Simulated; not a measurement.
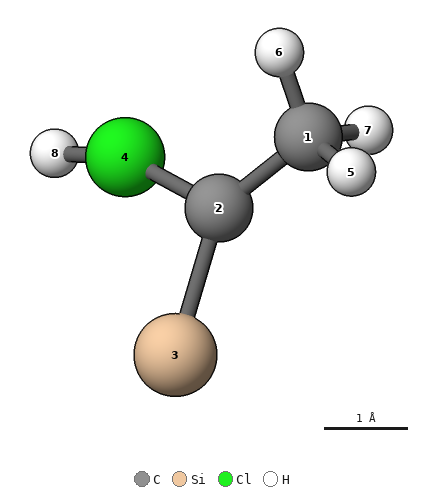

Figure 1. The input geometry (ball-and-stick view, seen at a tilt; atoms are numbered from 1 in the order of the input). Bond lengths as drawn: Cl–H 1.33 Å, C–C 1.45 Å, C–Cl 1.69 Å, C–H 1.09 to 1.10 Å and C–Si 1.85 Å.

## Geometry relaxation, with input and output: C2H4ClSi (charge +1) (part 1 of 2)

- system: C2H4ClSi, charge +1
- method: RKS PBE-D4/def2-SVP

Figures and captions count atoms from 1; the log counts them from 0 in places.

**Input**
```yaml
crystal:
  periodic: [false, false, false]
  atoms:
    - {symbol: C, position_ang: [0.190600, 1.018487, 0.044758]}
    - {symbol: C, position_ang: [-0.110081, -0.369789, -0.255302]}
    - {symbol: Si, position_ang: [0.696650, -2.031175, -0.124165]}
    - {symbol: Cl, position_ang: [-1.526678, -0.742843, -1.092530]}
    - {symbol: H, position_ang: [0.992960, 1.114538, 0.776855]}
    - {symbol: H, position_ang: [-0.705269, 1.568584, 0.348813]}
    - {symbol: H, position_ang: [0.528581, 1.486478, -0.896188]}
    - {symbol: H, position_ang: [-2.352749, -1.351177, -1.938956]}
basis:
  gaussian: {orbitals: def2-SVP}
total_charge: 1
hamiltonian: {xc: pbe, dispersion: d4}
relax: {f_tol: 0.03, max_steps: 250}
```

Run on 2 threads of Arm Neoverse V1, 23 GiB of memory available, shared host.

Launch command:
```bash
dft run in.yaml --threads 2 --pin off --events-out ev --progress --plain --max-ram 4352MiB
```

**The program's output**
```
Functional definition: PBE
  name "PBE"
  cite "Perdew, Burke & Ernzerhof, Phys. Rev. Lett. 77, 3865 (1996) doi:10.1103/PhysRevLett.77.3865"
  parent pbe
  parameter kappa = 0.804
  parameter beta = 0.06672455060314922
  exchange = pbe_x(kappa = kappa, mu = beta*pi^2/3)
  correlation = pbe_c(beta = beta)
939 factors; their error is unknown
mean field evaluation 1: about -22481.5435 eV, gradient 9.3e1 eV
mean field evaluation 2: about -22254.9495 eV, gradient 2.1e2 eV
mean field evaluation 4: about -22504.7825 eV, gradient 1.8e1 eV
mean field evaluation 8: about -22506.0560 eV, gradient 4.5e-1 eV
mean field evaluation 16: about -22505.9967 eV, gradient 1.1e-3 eV
mean field -22505.99670061 eV, -827.0801236348 hartree, gradient 3.6e-5 eV, S^2 0.000000; 1 other end points of the search recorded, 0 dependent functions left out
the calculation of the forces begins
reference -22505.99673592 eV, -827.0801249326 hartree; 23, 23 occupied and 61, 61 virtual orbitals, 939 factors
relax step   1: F+E_penalty+E_count = -22506.17264597 eV  Δ(F+E_penalty+E_count) = +0.000e0 eV  max|allowed force component| = 5.746e0 eV/Å  Δτ_max = 0.0000 Å  (49 SCF iters, accepted)
these checks for a lower state are left out or cut short: starts, cluster_reference, orbital_swaps, neighbouring_geometries, increment
939 factors; their error is unknown
mean field evaluation 32: about -22507.1934 eV, gradient 7.1e-4 eV
mean field -22507.19341257 eV, -827.1241019881 hartree, gradient 1.6e-5 eV, S^2 0.000000; 0 other end points of the search recorded, 0 dependent functions left out
[... from here on the field's lines of each further geometry are left out, up to the last ...]
relax step   2: F+E_penalty+E_count = -22507.36863922 eV  Δ(F+E_penalty+E_count) = -1.196e0 eV  max|allowed force component| = 3.289e0 eV/Å  Δτ_max = 0.1944 Å  (35 SCF iters, accepted)
relax step   3: F+E_penalty+E_count = -22507.90008357 eV  Δ(F+E_penalty+E_count) = -5.314e-1 eV  max|allowed force component| = 1.295e0 eV/Å  Δτ_max = 0.1905 Å  (35 SCF iters, accepted)
relax step   4: F+E_penalty+E_count = -22508.10175334 eV  Δ(F+E_penalty+E_count) = -2.017e-1 eV  max|allowed force component| = 1.358e0 eV/Å  Δτ_max = 0.1947 Å  (30 SCF iters, accepted)
relax step   5: F+E_penalty+E_count = -22508.23736161 eV  Δ(F+E_penalty+E_count) = -1.356e-1 eV  max|allowed force component| = 5.437e-1 eV/Å  Δτ_max = 0.2000 Å  (30 SCF iters, accepted)
relax step   6: F+E_penalty+E_count = -22508.23986111 eV  Δ(F+E_penalty+E_count) = -2.500e-3 eV  max|allowed force component| = 8.455e-1 eV/Å  Δτ_max = 0.2000 Å  (36 SCF iters, accepted)
relax step   7: F+E_penalty+E_count = -22508.29308038 eV  Δ(F+E_penalty+E_count) = -5.322e-2 eV  max|allowed force component| = 2.983e-1 eV/Å  Δτ_max = 0.1170 Å  (29 SCF iters, accepted)
relax step   8: F+E_penalty+E_count = -22508.29880685 eV  Δ(F+E_penalty+E_count) = -5.726e-3 eV  max|allowed force component| = 1.016e-1 eV/Å  Δτ_max = 0.1148 Å  (30 SCF iters, accepted)
relax step   9: F+E_penalty+E_count = -22508.25920848 eV  Δ(F+E_penalty+E_count) = +3.960e-2 eV  max|allowed force component| = 7.179e-1 eV/Å  Δτ_max = 0.1383 Å  (30 SCF iters, rejected (line search))
relax step  10: F+E_penalty+E_count = -22508.30380239 eV  Δ(F+E_penalty+E_count) = -4.996e-3 eV  max|allowed force component| = 7.268e-2 eV/Å  Δτ_max = 0.0690 Å  (30 SCF iters, accepted)
relax step  11: F+E_penalty+E_count = -22508.30514227 eV  Δ(F+E_penalty+E_count) = -1.340e-3 eV  max|allowed force component| = 1.637e-1 eV/Å  Δτ_max = 0.0893 Å  (30 SCF iters, accepted)
relax step  12: F+E_penalty+E_count = -22508.31088525 eV  Δ(F+E_penalty+E_count) = -5.743e-3 eV  max|allowed force component| = 1.043e-1 eV/Å  Δτ_max = 0.0273 Å  (30 SCF iters, accepted)
relax step  13: F+E_penalty+E_count = -22508.31840661 eV  Δ(F+E_penalty+E_count) = -7.521e-3 eV  max|allowed force component| = 1.781e-1 eV/Å  Δτ_max = 0.0760 Å  (28 SCF iters, accepted)
relax step  14: F+E_penalty+E_count = -22508.28947886 eV  Δ(F+E_penalty+E_count) = +2.893e-2 eV  max|allowed force component| = 1.103e0 eV/Å  Δτ_max = 0.1951 Å  (36 SCF iters, rejected (line search))
relax step  15: F+E_penalty+E_count = -22508.32602518 eV  Δ(F+E_penalty+E_count) = -7.619e-3 eV  max|allowed force component| = 2.840e-1 eV/Å  Δτ_max = 0.0973 Å  (29 SCF iters, accepted)
relax step  16: F+E_penalty+E_count = -22508.33136403 eV  Δ(F+E_penalty+E_count) = -5.339e-3 eV  max|allowed force component| = 5.188e-1 eV/Å  Δτ_max = 0.0973 Å  (29 SCF iters, accepted)
relax step  17: F+E_penalty+E_count = -22508.29801768 eV  Δ(F+E_penalty+E_count) = +3.335e-2 eV  max|allowed force component| = 1.577e0 eV/Å  Δτ_max = 0.1499 Å  (28 SCF iters, rejected (line search))
relax step  18: F+E_penalty+E_count = -22508.33908259 eV  Δ(F+E_penalty+E_count) = -7.719e-3 eV  max|allowed force component| = 6.995e-2 eV/Å  Δτ_max = 0.0466 Å  (30 SCF iters, accepted)
relax step  19: F+E_penalty+E_count = -22508.33958895 eV  Δ(F+E_penalty+E_count) = -5.064e-4 eV  max|allowed force component| = 7.857e-2 eV/Å  Δτ_max = 0.0734 Å  (30 SCF iters, accepted)
relax step  20: F+E_penalty+E_count = -22508.34089944 eV  Δ(F+E_penalty+E_count) = -1.310e-3 eV  max|allowed force component| = 3.064e-2 eV/Å  Δτ_max = 0.0363 Å  (30 SCF iters, accepted)
the calculation of the forces begins
reference -22508.17308339 eV, -827.1601042267 hartree; 23, 23 occupied and 61, 61 virtual orbitals, 939 factors
relax step  21: F+E_penalty+E_count = -22508.34119013 eV  Δ(F+E_penalty+E_count) = -2.907e-4 eV  max|allowed force component| = 2.438e-2 eV/Å  Δτ_max = 0.0219 Å  (30 SCF iters, accepted)
939 factors; their error is unknown
mean field evaluation 192: about -22508.1731 eV, gradient 8.1e-5 eV
```

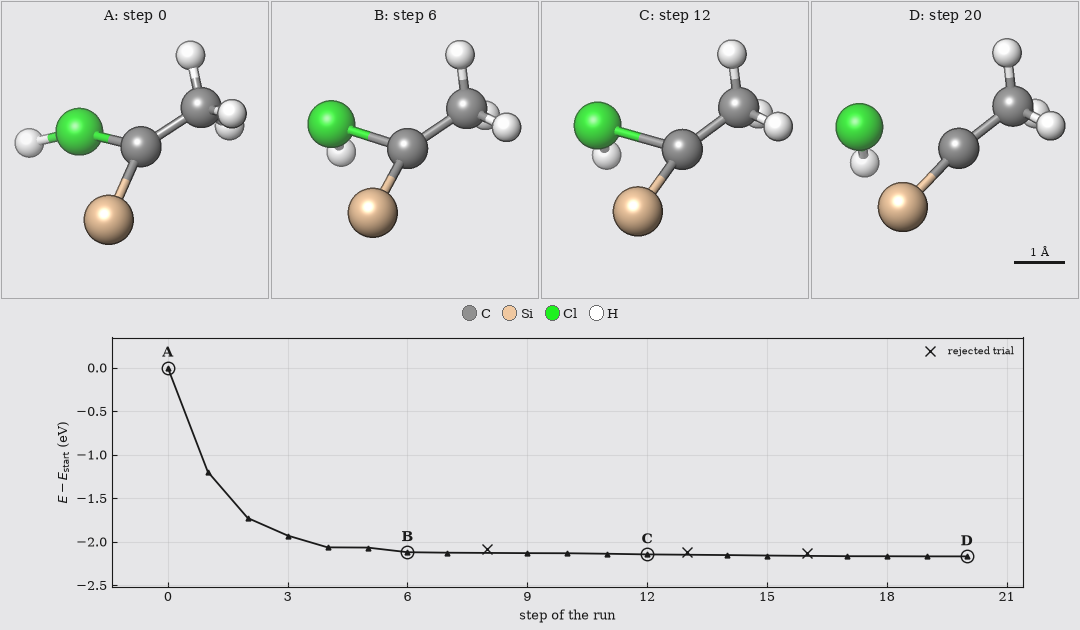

Figure 2. Frames of the relaxation (ball-and-stick view, seen at a tilt) above the curves, on which the letters mark them (the first geometry is step 0 here and step 1 in the log).

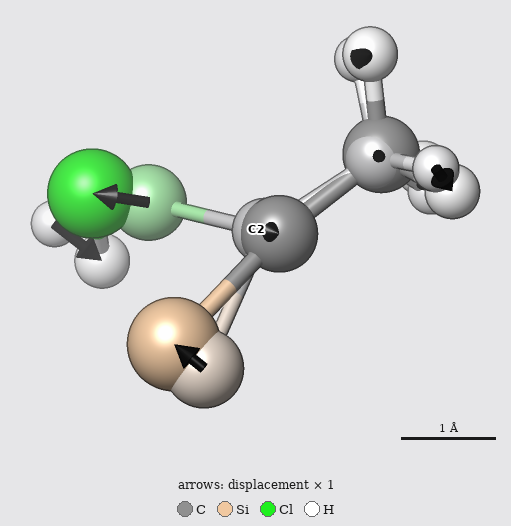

Figure 3. Start (faint) and end (solid) with the displacements as black arrows, at true length (ball-and-stick view, seen at a tilt). The two geometries are laid on each other by the best rigid fit. Over 20 geometry steps the energy falls by 2.169 eV. The largest force component goes from 5.7 to 0.024 eV/Å. The line search rejected the trial steps at points 8, 13, 16 (counted from 0) and went back. The atom that moves furthest after the best rigid fit is H8 (0.66 Å). Largest moves by element: H 0.66 Å, Cl 0.63 Å, Si 0.41 Å, C 0.24 Å. Among the contacts that change: C2–Cl4 1.687 → 2.349 Å, C2–Si3 1.852 → 1.777 Å, C1–H5 1.090 → 1.131 Å, C1–C2 1.452 → 1.427 Å. Bonds break: C2–Cl4 (1.69 → 2.35 Å). Among the angles that change: C1–C2–Si3 138.9° → 167.9°, C2–C1–H5 112.0° → 98.8°, C2–C1–H7 107.0° → 116.5°. (Atoms are counted from 1 in the order of the input.)

```
mean field -22508.17305070 eV, -827.1601030257 hartree, gradient 1.1e-5 eV, S^2 0.000000; 1 other end points of the search recorded, 0 dependent functions left out
the calculation of the forces begins
reference -22508.17308339 eV, -827.1601042267 hartree; 23, 23 occupied and 61, 61 virtual orbitals, 939 factors
Total energy: -22508.34122281 eV, -827.1662832368 hartree
Atom 0 at     0.162530     1.092792    -0.024063 Å, force    -0.013589     0.006654     0.013483 eV/Å
Atom 1 at     0.088557    -0.329564    -0.114034 Å, force     0.011749     0.001632    -0.001770 eV/Å
Atom 2 at     0.326816    -2.089254    -0.048709 Å, force     0.018318     0.006811     0.013403 eV/Å
Atom 3 at    -1.952968    -1.185498    -0.898752 Å, force    -0.016209    -0.001955    -0.024380 eV/Å
Atom 4 at     1.194087     1.183338     0.431156 Å, force     0.006086    -0.015737    -0.003172 eV/Å
Atom 5 at    -0.519679     1.571771     0.713171 Å, force     0.003025     0.000754    -0.007814 eV/Å
Atom 6 at     0.213946     1.648174    -0.986315 Å, force     0.000106     0.000472     0.001210 eV/Å
Atom 7 at    -1.799276    -1.198655    -2.209170 Å, force    -0.009486     0.001370     0.009040 eV/Å
Dipole moment:     0.119929     0.257096    -0.255886 e Å
```

**Trajectory as extended XYZ (Å, eV, eV/Å), 21 frames, from step=1 to step=21**
```
8
Properties=species:S:1:pos:R:3:forces:R:3 step=1 energy=-22506.17265
C     0.1906    1.0185    0.0448   -0.8798   0.6034  -1.7154
C    -0.1101   -0.3698   -0.2553    5.7460  -1.9927   2.1681
Si    0.6966   -2.0312   -0.1242   -0.4765   1.1202   0.1255
Cl   -1.5267   -0.7428   -1.0925   -5.3441   0.0344   0.3569
H     0.9930    1.1145    0.7769    0.4549  -0.2225   0.5081
H    -0.7053    1.5686    0.3488   -0.3218   0.3612   0.5247
H     0.5286    1.4865   -0.8962    0.3585   0.5086  -0.1138
H    -2.3527   -1.3512   -1.9390    0.4629  -0.4127  -1.8542
8
Properties=species:S:1:pos:R:3:forces:R:3 step=2 energy=-22507.36864
C     0.1864    1.0229    0.0030   -0.2945   0.3021  -0.8376
C    -0.0645   -0.4026   -0.2488    2.5319  -0.6107   0.3224
Si    0.7168   -2.0334   -0.0943   -0.2966   0.5005   0.0492
Cl   -1.6472   -0.7845   -0.9458   -3.2893  -0.7171   0.7786
H     0.9949    1.1016    0.7541    0.1176  -0.0794   0.1709
H    -0.7084    1.5643    0.3688    0.0020   0.0262   0.2227
H     0.5390    1.5304   -0.9185    0.1220   0.1868  -0.0012
H    -2.3030   -1.3056   -2.0552    1.1069   0.3915  -0.7048
8
Properties=species:S:1:pos:R:3:forces:R:3 step=3 energy=-22507.90008
C     0.1848    1.0268   -0.0294    0.0541   0.0252  -0.2684
C    -0.0325   -0.4137   -0.2887    0.4177   0.0393   0.1643
Si    0.7079   -2.0297   -0.0859   -0.1334   0.0664  -0.0102
Cl   -1.7638   -0.8420   -0.8066   -1.2946  -0.8958  -0.6352
H     0.9871    1.0932    0.7471   -0.1036  -0.0383  -0.1042
H    -0.7069    1.5578    0.3748    0.1158  -0.1156   0.0285
H     0.5516    1.5557   -0.9302    0.0116   0.1875  -0.0701
H    -2.2142   -1.2550   -2.1178    0.9324   0.7313   0.8953
8
Properties=species:S:1:pos:R:3:forces:R:3 step=4 energy=-22508.10175
C     0.1726    1.0192   -0.0638   -0.0537  -0.1296   0.0968
C    -0.0594   -0.4349   -0.2485    0.1436   0.2998  -0.0601
Si    0.6931   -2.0421   -0.0743   -0.1029  -0.0367   0.0403
Cl   -1.8143   -0.9313   -0.7266   -0.4198  -0.4772  -1.2549
H     0.9900    1.0917    0.6937   -0.0159   0.0247  -0.0953
H    -0.6991    1.5438    0.3871    0.0768  -0.0310  -0.0334
H     0.5101    1.5624   -0.9725   -0.0888  -0.0718  -0.0519
H    -2.0790   -1.1157   -2.1317    0.4608   0.4220   1.3585
8
Properties=species:S:1:pos:R:3:forces:R:3 step=5 energy=-22508.23736
C     0.1412    0.9970   -0.0781    0.2502  -0.0316   0.2368
C    -0.0507   -0.4593   -0.2250    0.0845   0.2324  -0.0515
Si    0.6628   -2.0725    0.0281   -0.0269  -0.0303   0.0051
Cl   -1.7858   -0.9470   -0.7582   -0.4774  -0.3194  -0.5303
H     1.0391    1.1009    0.5824   -0.0787   0.0745  -0.1623
H    -0.6916    1.4964    0.4642    0.0409  -0.0158  -0.0525
H     0.3589    1.5329   -1.0280   -0.0578  -0.0408   0.0110
H    -1.9599   -0.9553   -2.1223    0.2651   0.1309   0.5437
```

The run behind this (8 atoms in its input) took 32 s of wall time on 2 threads of Arm Neoverse V1. The machine was shared, so the time is rough. The program was a development build.
